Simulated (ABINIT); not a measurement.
# Vibrational modes of CsCaBr₃

CsCaBr₃, cubic, space group Pm3̄m (No. 221). Drawn are two of the zone-centre modes. The arrows give direction and relative size of each atom's displacement. Modes computed with LDA in ABINIT (a plane-wave cutoff of 816 eV and 4 × 4 × 4 k-points), at the computed lattice constants.

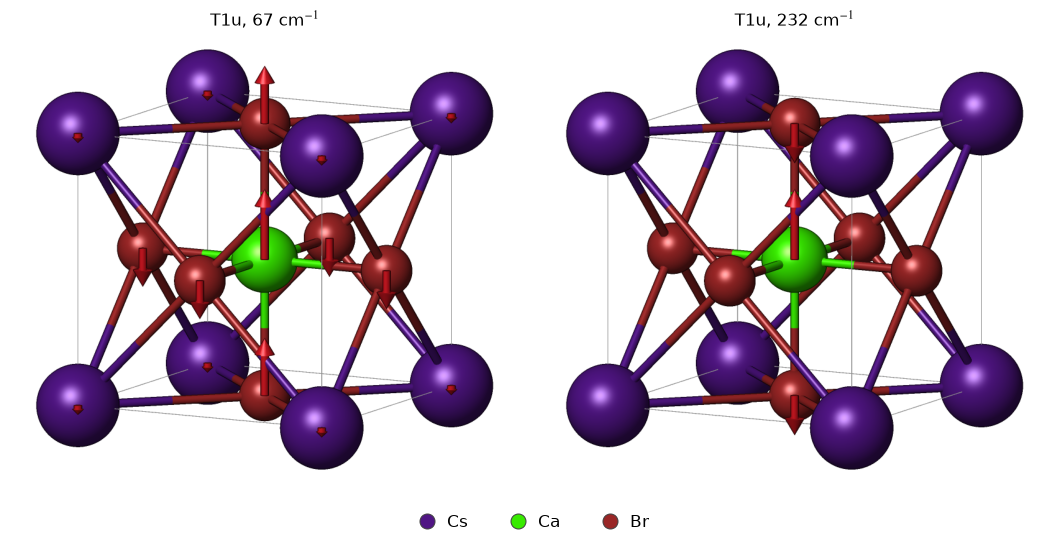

The T1u mode at 67 cm⁻¹ is threefold, so the motion can also point elsewhere; in it Br has 70 % of the kinetic energy. It absorbs infrared light. The T1u mode at 232 cm⁻¹ is threefold, so the motion can also point elsewhere; in it the Cs atom stays at rest and the Ca atom and the Br atoms move. It absorbs infrared light. For polar vibrations these are the transverse frequencies; the longitudinal partner, which the crystal's own electric field lifts, lies higher.

The structure is taken as given: this run doesn't tell whether it is the form that the compound takes at room conditions.

Measured cost of this study's runs, whether or not they are used above (ABINIT, LDA, CsCaBr3, 5 atoms, k-mesh 4×4×4, cutoff 30 Ha), on shared hosts:

| run | hardware | wall time |
| --- | --- | --- |
| single point | 4 MPI ranks of Arm Neoverse V1 | 44 s |
| zone-centre linear response | 4 MPI ranks of Arm Neoverse V1 | 10 min |
| zone-centre analysis | 1 thread of Arm Neoverse V1 | 0.52 s |

Each time is that of one step. Some steps read the files of earlier runs, which need not all be listed here.
